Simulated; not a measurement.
# C₂H₆FMoNO₂: one molecule under many settings

How do the results and run time of C₂H₆FMoNO₂ respond when the settings are drawn wide?

The runs use an electronic-structure code, Gaussian basis; the settings change from run to run.

2 further runs of the same task are left out: 2 for a known fault of the program.

## Step 1: The relaxed structure

An earlier PBE0-D4 in a triple-zeta def2 set relaxation fixed the geometry. Mo takes a core potential in def2 sets; no spin-orbit term is included.

13 atoms, charge 0, spin multiplicity 1.

Atoms are counted from 1 here; the program's logs count them from 0.

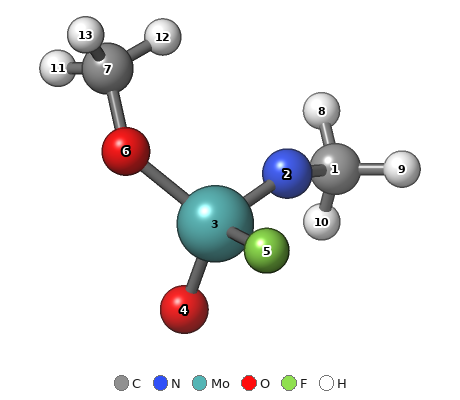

The geometry (carbon grey, nitrogen blue, molybdenum teal, oxygen red, fluorine green, hydrogen white); atoms are numbered from 1 in the order of the file.

As a file:

```xyz
13
C2H6FMoNO2
C     0.6816    0.5694    2.1308
N     0.5026    0.6967    0.7281
Mo   -0.4591    1.1501   -0.6257
O    -1.9261    1.7000   -0.0219
F     0.4475    2.4802   -1.5706
O    -0.7170   -0.3684   -1.6610
C    -0.2678   -1.6984   -1.6222
H     0.8913   -0.4737    2.3884
H     1.5372    1.1706    2.4540
H    -0.2101    0.8956    2.6784
H    -1.1019   -2.3584   -1.3679
H     0.5315   -1.8249   -0.8857
H     0.1108   -1.9736   -2.6100
```

## Step 2: r2SCAN/def2-TZVPP

Set apart from the defaults: D3(BJ) with three-body dispersion.

The input, in.yaml:

```yaml
crystal:
  periodic: [false, false, false]
  atoms:
    - {symbol: C, position_ang: [0.681580, 0.569373, 2.130842]}
    - {symbol: N, position_ang: [0.502648, 0.696724, 0.728059]}
    - {symbol: Mo, position_ang: [-0.459138, 1.150111, -0.625683]}
    - {symbol: O, position_ang: [-1.926063, 1.700029, -0.021886]}
    - {symbol: F, position_ang: [0.447455, 2.480190, -1.570566]}
    - {symbol: O, position_ang: [-0.717043, -0.368430, -1.661023]}
    - {symbol: C, position_ang: [-0.267849, -1.698436, -1.622165]}
    - {symbol: H, position_ang: [0.891271, -0.473674, 2.388415]}
    - {symbol: H, position_ang: [1.537190, 1.170606, 2.454008]}
    - {symbol: H, position_ang: [-0.210088, 0.895564, 2.678391]}
    - {symbol: H, position_ang: [-1.101854, -2.358403, -1.367897]}
    - {symbol: H, position_ang: [0.531465, -1.824895, -0.885703]}
    - {symbol: H, position_ang: [0.110828, -1.973556, -2.609992]}
basis:
  gaussian: {orbitals: def2-TZVPP}
hamiltonian: {xc: {name: r2SCAN}, dispersion: d3bjatm}
output: {forces: true}
```

Started as:

```console
> dft run in.yaml --threads 2 --pin off --events-out ev --progress --plain --max-ram 32768MiB --backend cuda --devices 0, --max-vram 18GiB
```

The log of the run:

```text
Functional definition: r2SCAN
  name "r2SCAN"
  cite "Furness, Kaplan, Ning, Perdew & Sun, J. Phys. Chem. Lett. 11, 8208 (2020) doi:10.1021/acs.jpclett.0c02405"
  cite "Furness, Kaplan, Ning, Perdew & Sun, J. Phys. Chem. Lett. 11, 9248 (2020) doi:10.1021/acs.jpclett.0c03077"
  parent r2scan
  parameter k0 = 0.174
  parameter k1 = 0.065
  parameter a1 = 4.9479
  exchange = r2scan_x(k0 = k0, k1 = k1, a1 = a1)
  correlation = r2scan_c
1626 factors; their error is unknown
mean field evaluation 1: about -12307.0732 eV, gradient 1.2e2 eV
mean field evaluation 2: about -12033.2322 eV, gradient 3.7e2 eV
mean field evaluation 4: about -12322.6632 eV, gradient 8.1e1 eV
mean field evaluation 8: about -12333.8791 eV, gradient 2.4e0 eV
mean field evaluation 16: about -12333.8644 eV, gradient 9.2e-3 eV
mean field -12333.86440510 eV, -453.2611566938 hartree, gradient 5.9e-5 eV, S^2 0.000000; 0 other end points of the search recorded, 0 dependent functions left out
the calculation of the forces begins
reference -12333.86442869 eV, -453.2611575609 hartree; 32, 32 occupied and 294, 294 virtual orbitals, 1626 factors
Total energy: -12333.95406906 eV, -453.2644517835 hartree
Atom 0 at     0.681580     0.569373     2.130842 Å, force     0.027425    -0.014354     0.139488 eV/Å
Atom 1 at     0.502648     0.696724     0.728059 Å, force     0.354221    -0.163531     0.348201 eV/Å
Atom 2 at    -0.459138     1.150111    -0.625683 Å, force     0.243387     0.081862    -0.520655 eV/Å
Atom 3 at    -1.926063     1.700029    -0.021886 Å, force    -0.639088     0.242351     0.253990 eV/Å
Atom 4 at     0.447455     2.480190    -1.570566 Å, force     0.068541     0.118113    -0.082922 eV/Å
Atom 5 at    -0.717043    -0.368430    -1.661023 Å, force    -0.142760     0.025467    -0.182306 eV/Å
Atom 6 at    -0.267849    -1.698436    -1.622165 Å, force     0.094154    -0.304073    -0.002214 eV/Å
Atom 7 at     0.891271    -0.473674     2.388415 Å, force     0.000993     0.007896     0.016251 eV/Å
Atom 8 at     1.537190     1.170606     2.454008 Å, force    -0.005725    -0.008271     0.015630 eV/Å
Atom 9 at    -0.210088     0.895564     2.678391 Å, force     0.001470    -0.001520     0.010503 eV/Å
Atom 10 at    -1.101854    -2.358403    -1.367897 Å, force     0.008025     0.004882    -0.004227 eV/Å
Atom 11 at     0.531465    -1.824895    -0.885703 Å, force    -0.005179     0.009058    -0.002672 eV/Å
Atom 12 at     0.110828    -1.973556    -2.609992 Å, force    -0.005464     0.002119     0.010932 eV/Å
Dipole moment:     0.324352    -0.669903     0.278365 e Å
```

Wall time 8.5 s (1 × H100 (card shared with other runs) with 2 threads of AMD EPYC 7R13, shared host); peak host memory 0.88 GiB.

Largest force 0.729 eV/Å, dipole 3.82 D.

## Step 3: B97M-V/def2-TZVPD

This run has charge -1, multiplicity 2.

in.yaml: that of step 2 with these lines changed.

```diff
@@ -17,4 +17,5 @@
 basis:
-  gaussian: {orbitals: def2-TZVPP}
-hamiltonian: {xc: {name: r2SCAN}, dispersion: d3bjatm}
-output: {forces: true}
+  gaussian: {orbitals: def2-TZVPD}
+total_charge: -1
+magnetization: {spin_polarized: true, initial_magnetization: 1}
+hamiltonian: {xc: {name: B97M-V}}
```

The command is unchanged.

The log of the run:

```text
Functional definition: B97M-V
  name "B97M-V"
  cite "Mardirossian & Head-Gordon, J. Chem. Phys. 142, 074111 (2015) doi:10.1063/1.4907719"
  cite "Becke, J. Chem. Phys. 107, 8554 (1997) doi:10.1063/1.475007"
  cite "Vydrov & Van Voorhis, J. Chem. Phys. 133, 244103 (2010) doi:10.1063/1.3521275"
  # Of w^i u^j: cxij and so on, Table III.
  parameter cx00 = 1.000
  parameter cx01 = 1.308
  parameter cx02 = 1.901
  parameter cx10 = 0.416
  parameter cx11 = 3.070
  parameter css00 = 1.000
  parameter css02 = -1.855
  parameter css10 = -5.668
  parameter css32 = -20.497
  parameter css42 = -20.364
  parameter cos00 = 1.000
  parameter cos01 = 1.573
  parameter cos03 = -6.298
  parameter cos10 = 2.535
  parameter cos32 = -6.427
  parameter b = 6.0
  parameter c = 0.01
  gx(w, u) = cx00 + cx01*u + cx02*u^2 + (cx10 + cx11*u)*w
  gss(w, u) = css00 + css02*u^2 + css10*w + (css32*w^3 + css42*w^4)*u^2
  gos(w, u) = cos00 + cos01*u + cos03*u^3 + cos10*w + cos32*w^3*u^2
  exchange = spin_sum(e_x_unif_s*gx(b97_w, b97_u_x))
  correlation = spin_sum(e_c_pw_mod_same_spin*gss(b97_w, b97_u_same))
      + integral(e_c_pw_mod_opposite_spin*gos(b97_w_opposite, b97_u_opposite)) + vv10(b, c)
1706 factors; their error is unknown
mean field evaluation 1: about -12315.8530 eV, gradient 7.0e1 eV
mean field evaluation 2: about -12069.1056 eV, gradient 2.4e2 eV
mean field evaluation 4: about -12328.0078 eV, gradient 4.3e1 eV
mean field evaluation 8: about -12334.7836 eV, gradient 7.2e0 eV
mean field evaluation 16: about -12335.1112 eV, gradient 3.8e-1 eV
mean field evaluation 32: about -12335.0739 eV, gradient 1.6e-5 eV
mean field evaluation 64: about -12334.6764 eV, gradient 3.6e0 eV
mean field -12335.07394291 eV, -453.3056063885 hartree, gradient 3.1e-6 eV, S^2 0.754697; 10 other end points of the search recorded, 0 dependent functions left out
reference -12335.07403824 eV, -453.3056098917 hartree; 33, 32 occupied and 292, 293 virtual orbitals, 1706 factors
Total energy: -12335.07403824 eV, -453.3056098917 hartree
```

It took 40 s on 1 × H100 (card shared with other runs) with 2 threads of AMD EPYC 7R13, shared host; peak host memory 1.2 GiB.

⟨S²⟩ 0.755.

## Step 4: B2PLYP/def2-TZVPP

This run has atoms shaken by 0.03 Å, a grid of angular degree 47, high accuracy.

The input, in.yaml:

```yaml
crystal:
  periodic: [false, false, false]
  atoms:
    - {symbol: C, position_ang: [0.639415, 0.627280, 2.099893]}
    - {symbol: N, position_ang: [0.430704, 0.669337, 0.658802]}
    - {symbol: Mo, position_ang: [-0.456879, 1.134653, -0.647956]}
    - {symbol: O, position_ang: [-1.936765, 1.673350, -0.055352]}
    - {symbol: F, position_ang: [0.499525, 2.440278, -1.617778]}
    - {symbol: O, position_ang: [-0.703806, -0.361799, -1.709262]}
    - {symbol: C, position_ang: [-0.281923, -1.704811, -1.622300]}
    - {symbol: H, position_ang: [0.887209, -0.437492, 2.413746]}
    - {symbol: H, position_ang: [1.531480, 1.232603, 2.385885]}
    - {symbol: H, position_ang: [-0.171834, 0.891388, 2.633026]}
    - {symbol: H, position_ang: [-1.174493, -2.356843, -1.398101]}
    - {symbol: H, position_ang: [0.487221, -1.831701, -0.873065]}
    - {symbol: H, position_ang: [0.168457, -1.927323, -2.621264]}
basis:
  gaussian: {orbitals: def2-TZVPP, final_grid: {core_spheres: 20, valence_spheres: 16, degree: 47}}
hamiltonian: {xc: {name: B2PLYP}}
accuracy: high
output: {forces: true}
```

The command is unchanged.

The log of the run:

```text
Functional definition: B2PLYP
  name "B2PLYP"
  cite "Grimme, J. Chem. Phys. 124, 034108 (2006) doi:10.1063/1.2148954"
  cite "Becke, Phys. Rev. A 38, 3098 (1988) doi:10.1103/PhysRevA.38.3098"
  cite "Lee, Yang & Parr, Phys. Rev. B 37, 785 (1988) doi:10.1103/PhysRevB.37.785"
  parameter a = 0.53
  parameter c = 0.27
  exchange = (1 - a)*b88_x + a*exact_x
  correlation = (1 - c)*lyp_c + c*(mp2_os + mp2_ss)
5858 factors; integrals over basis functions are off by at most 3.3e-7 eV
mean field evaluation 1: about -12293.6324 eV, gradient 1.0e2 eV
mean field evaluation 2: about -12293.7984 eV, gradient 1.0e2 eV
mean field evaluation 4: about -12308.5933 eV, gradient 3.5e1 eV
mean field evaluation 8: about -12310.7623 eV, gradient 5.5e-1 eV
mean field evaluation 16: about -12310.7857 eV, gradient 4.4e-3 eV
mean field evaluation 32: about -12310.7857 eV, gradient 5.9e-8 eV
mean field -12310.78570301 eV, -452.4130300354 hartree, gradient 5.9e-8 eV, S^2 0.000000; 0 other end points of the search recorded, 0 dependent functions left out
6 core orbitals not correlated: weight in the atoms' cores, before any rotation towards them, 1.000 or more for the frozen orbitals, at most 0.000 for the correlated occupied ones
reference -12310.78573881 eV, -452.4130313509 hartree; 26, 26 occupied and 294, 294 virtual orbitals, 5858 factors
second order -63.69346644 eV of doubles, -0.00000000 eV of singles
the calculation of the forces begins
Total energy: -12327.98297475 eV, -453.0450181150 hartree
Atom 0 at     0.639415     0.627280     2.099893 Å, force     3.923574    -2.346596    -1.445688 eV/Å
Atom 1 at     0.430704     0.669337     0.658802 Å, force     2.999234    -1.173061     5.305470 eV/Å
Atom 2 at    -0.456879     1.134653    -0.647956 Å, force    -1.602665     1.410696    -4.860759 eV/Å
Atom 3 at    -1.936765     1.673350    -0.055352 Å, force    -1.367383     0.638479     0.660005 eV/Å
Atom 4 at     0.499525     2.440278    -1.617778 Å, force     0.066607     0.204261     0.047659 eV/Å
Atom 5 at    -0.703806    -0.361799    -1.709262 Å, force    -0.269418    -0.428454    -0.119634 eV/Å
Atom 6 at    -0.281923    -1.704811    -1.622300 Å, force    -0.484742    -0.578785    -1.112498 eV/Å
Atom 7 at     0.887209    -0.437492     2.413746 Å, force    -0.220259     1.144665    -0.510371 eV/Å
Atom 8 at     1.531480     1.232603     2.385885 Å, force    -0.738844    -0.278845    -0.331642 eV/Å
Atom 9 at    -0.171834     0.891388     2.633026 Å, force    -2.945217     1.242793     1.578794 eV/Å
Atom 10 at    -1.174493    -2.356843    -1.398101 Å, force     1.034548     0.535609    -0.345679 eV/Å
Atom 11 at     0.487221    -1.831701    -0.873065 Å, force     0.103211    -0.065324     0.312599 eV/Å
Atom 12 at     0.168457    -1.927323    -2.621264 Å, force    -0.498647    -0.305438     0.821743 eV/Å
Dipole moment:     0.327994    -0.665381     0.459170 e Å
```

Wall time 54 s (1 × H100 (card shared with other runs) with 2 threads of AMD EPYC 7R13, shared host); peak host memory 3.8 GiB.

Largest force 6.206 eV/Å, dipole 4.19 D.

## Step 5: r2SCAN0/def2-SVPD

Set apart from the defaults: D3(BJ) dispersion.

The input, in.yaml:

```yaml
crystal:
  periodic: [false, false, false]
  atoms:
    - {symbol: C, position_ang: [0.681580, 0.569373, 2.130842]}
    - {symbol: N, position_ang: [0.502648, 0.696724, 0.728059]}
    - {symbol: Mo, position_ang: [-0.459138, 1.150111, -0.625683]}
    - {symbol: O, position_ang: [-1.926063, 1.700029, -0.021886]}
    - {symbol: F, position_ang: [0.447455, 2.480190, -1.570566]}
    - {symbol: O, position_ang: [-0.717043, -0.368430, -1.661023]}
    - {symbol: C, position_ang: [-0.267849, -1.698436, -1.622165]}
    - {symbol: H, position_ang: [0.891271, -0.473674, 2.388415]}
    - {symbol: H, position_ang: [1.537190, 1.170606, 2.454008]}
    - {symbol: H, position_ang: [-0.210088, 0.895564, 2.678391]}
    - {symbol: H, position_ang: [-1.101854, -2.358403, -1.367897]}
    - {symbol: H, position_ang: [0.531465, -1.824895, -0.885703]}
    - {symbol: H, position_ang: [0.110828, -1.973556, -2.609992]}
basis:
  gaussian: {orbitals: def2-SVPD}
hamiltonian: {xc: {name: r2SCAN0}, dispersion: d3bj}
```

Started as:

```console
> dft run in.yaml --threads 2 --pin off --events-out ev --progress --plain --max-ram 32768MiB --backend cpu
```

The log of the run:

```text
Warning: the engine holds no damping parameters fitted to this dispersion correction and functional, so the run takes those fitted to r2scan0 beside the three-body term, which d3bj leaves out (hamiltonian.dispersion, under Limitations)
Functional definition: r2SCAN0
  name "r2SCAN0"
  cite "Bursch, Neugebauer, Ehlert & Grimme, J. Chem. Phys. 156, 134105 (2022) doi:10.1063/5.0086040"
  cite "Furness, Kaplan, Ning, Perdew & Sun, J. Phys. Chem. Lett. 11, 8208 (2020) doi:10.1021/acs.jpclett.0c02405"
  cite "Furness, Kaplan, Ning, Perdew & Sun, J. Phys. Chem. Lett. 11, 9248 (2020) doi:10.1021/acs.jpclett.0c03077"
  parent r2scan
  parameter a = 0.25
  parameter k0 = 0.174
  parameter k1 = 0.065
  parameter a1 = 4.9479
  exchange = (1 - a)*r2scan_x(k0 = k0, k1 = k1, a1 = a1) + a*exact_x
  correlation = r2scan_c
1794 factors; their error is unknown
mean field evaluation 1: about -12299.3452 eV, gradient 9.8e1 eV
mean field evaluation 2: about -12134.9080 eV, gradient 3.0e2 eV
mean field evaluation 4: about -12315.7442 eV, gradient 3.0e1 eV
mean field evaluation 8: about -12317.3107 eV, gradient 5.9e-1 eV
mean field evaluation 16: about -12317.3524 eV, gradient 7.7e-4 eV
mean field -12317.35244648 eV, -452.6543534069 hartree, gradient 2.7e-5 eV, S^2 0.000000; 0 other end points of the search recorded, 0 dependent functions left out
reference -12317.35246152 eV, -452.6543539594 hartree; 32, 32 occupied and 179, 179 virtual orbitals, 1794 factors
Total energy: -12317.45889931 eV, -452.6582654760 hartree
```

It took 9.5 s on 2 threads of AMD EPYC 7R13, shared host; peak memory 0.72 GiB.

## Step 6: HSE06/STO-3G

Set apart from the defaults: unrestricted orbitals, atoms shaken by 0.15 Å, D4 dispersion.

The input, in.yaml:

```yaml
crystal:
  periodic: [false, false, false]
  atoms:
    - {symbol: C, position_ang: [0.545292, 0.611046, 2.310457]}
    - {symbol: N, position_ang: [0.576605, 0.604599, 0.882198]}
    - {symbol: Mo, position_ang: [-0.821175, 1.109884, -0.642438]}
    - {symbol: O, position_ang: [-1.831059, 1.681030, -0.245522]}
    - {symbol: F, position_ang: [0.336630, 2.401226, -1.777993]}
    - {symbol: O, position_ang: [-0.454545, -0.377831, -1.685077]}
    - {symbol: C, position_ang: [-0.199445, -1.384125, -1.589284]}
    - {symbol: H, position_ang: [0.746948, -0.416389, 2.642523]}
    - {symbol: H, position_ang: [1.633909, 1.321360, 2.555098]}
    - {symbol: H, position_ang: [0.108697, 1.094101, 2.688287]}
    - {symbol: H, position_ang: [-0.839714, -2.120201, -1.350885]}
    - {symbol: H, position_ang: [0.561444, -2.079397, -0.974682]}
    - {symbol: H, position_ang: [0.035867, -2.093752, -2.470076]}
basis:
  gaussian: {orbitals: STO-3G}
magnetization: {spin_polarized: true, initial_magnetization: 0}
hamiltonian: {xc: {name: HSE06}, dispersion: d4}
output: {forces: true}
```

The command is unchanged.

The log of the run:

```text
Functional definition: HSE06
  name "HSE06"
  cite "Heyd, Scuseria & Ernzerhof, J. Chem. Phys. 118, 8207 (2003) doi:10.1063/1.1564060"
  cite "Krukau, Vydrov, Izmaylov & Scuseria, J. Chem. Phys. 125, 224106 (2006) doi:10.1063/1.2404663"
  cite "Heyd & Scuseria, J. Chem. Phys. 120, 7274 (2004) doi:10.1063/1.1668634"
  cite "Ernzerhof & Perdew, J. Chem. Phys. 109, 3313 (1998) doi:10.1063/1.476928"
  cite "Perdew, Burke & Ernzerhof, Phys. Rev. Lett. 77, 3865 (1996) doi:10.1103/PhysRevLett.77.3865"
  parent pbe
  parameter a = 0.25
  parameter omega = 0.11/bohr
  # The whole range is PBE's own exchange, as in plane waves. The composition of these papers is wPBEh.
  exchange = pbe_x - a*pbe_x_sr(omega) + a*exact_x_sr(omega)
  correlation = pbe_c
860 factors; integrals over basis functions are off by at most 1.9e-4 eV
102 factors; integrals over basis functions are off by at most 1.9e-7 eV
mean field evaluation 1: about -117421.2984 eV, gradient 4.9e1 eV
mean field evaluation 2: about -117084.0177 eV, gradient 2.1e2 eV
mean field evaluation 4: about -117400.5875 eV, gradient 8.3e1 eV
mean field evaluation 8: about -117439.0880 eV, gradient 2.5e-1 eV
mean field evaluation 16: about -117439.0980 eV, gradient 7.7e-1 eV
mean field evaluation 32: about -117342.8844 eV, gradient 1.4e2 eV
mean field evaluation 64: about -117436.7060 eV, gradient 2.1e1 eV
mean field evaluation 96: about -117439.4191 eV, gradient 4.0e-1 eV
mean field evaluation 128: about -117438.2603 eV, gradient 5.0e0 eV
mean field -117439.39548474 eV, -4315.8181807829 hartree, gradient 3.7e-5 eV, S^2 0.731849; 11 other end points of the search recorded, 0 dependent functions left out
the calculation of the forces begins
reference -117439.39551271 eV, -4315.8181818106 hartree; 46, 46 occupied and 17, 17 virtual orbitals, 860 factors
Total energy: -117439.65300301 eV, -4315.8276444047 hartree
Atom 0 at     0.545292     0.611046     2.310457 Å, force    28.586322   -20.815712   -18.142654 eV/Å
Atom 1 at     0.576605     0.604599     0.882198 Å, force    -3.340438     0.485891    -5.508447 eV/Å
Atom 2 at    -0.821175     1.109884    -0.642438 Å, force    95.915071   -43.433497   -32.937180 eV/Å
Atom 3 at    -1.831059     1.681030    -0.245522 Å, force   -88.454579    47.859683    33.980493 eV/Å
Atom 4 at     0.336630     2.401226    -1.777993 Å, force    -3.045699    -2.889339     3.039676 eV/Å
Atom 5 at    -0.454545    -0.377831    -1.685077 Å, force   -11.095521    43.211717    -3.643875 eV/Å
Atom 6 at    -0.199445    -1.384125    -1.589284 Å, force    14.448650   -48.756847     1.741738 eV/Å
Atom 7 at     0.746948    -0.416389     2.642523 Å, force    -0.421772     0.278063     0.738131 eV/Å
Atom 8 at     1.633909     1.321360     2.555098 Å, force    -3.057588    -3.009275    -0.519240 eV/Å
Atom 9 at     0.108697     1.094101     2.688287 Å, force   -24.919949    24.079791    20.195912 eV/Å
Atom 10 at    -0.839714    -2.120201    -1.350885 Å, force    -6.590015    -3.013588     2.176139 eV/Å
Atom 11 at     0.561444    -2.079397    -0.974682 Å, force     1.350985     3.971655     0.668080 eV/Å
Atom 12 at     0.035867    -2.093752    -2.470076 Å, force     0.624532     2.031459    -1.788773 eV/Å
Dipole moment:    -0.651069     0.172260     0.432534 e Å
```

It took 18 s on 2 threads of AMD EPYC 7R13, shared host; peak memory 0.72 GiB.

Largest force 110.322 eV/Å, dipole 3.84 D, ⟨S²⟩ 0.732. The spin excess of 0.73 shows a contaminated determinant.

(Part 1 of 2 ends here.)
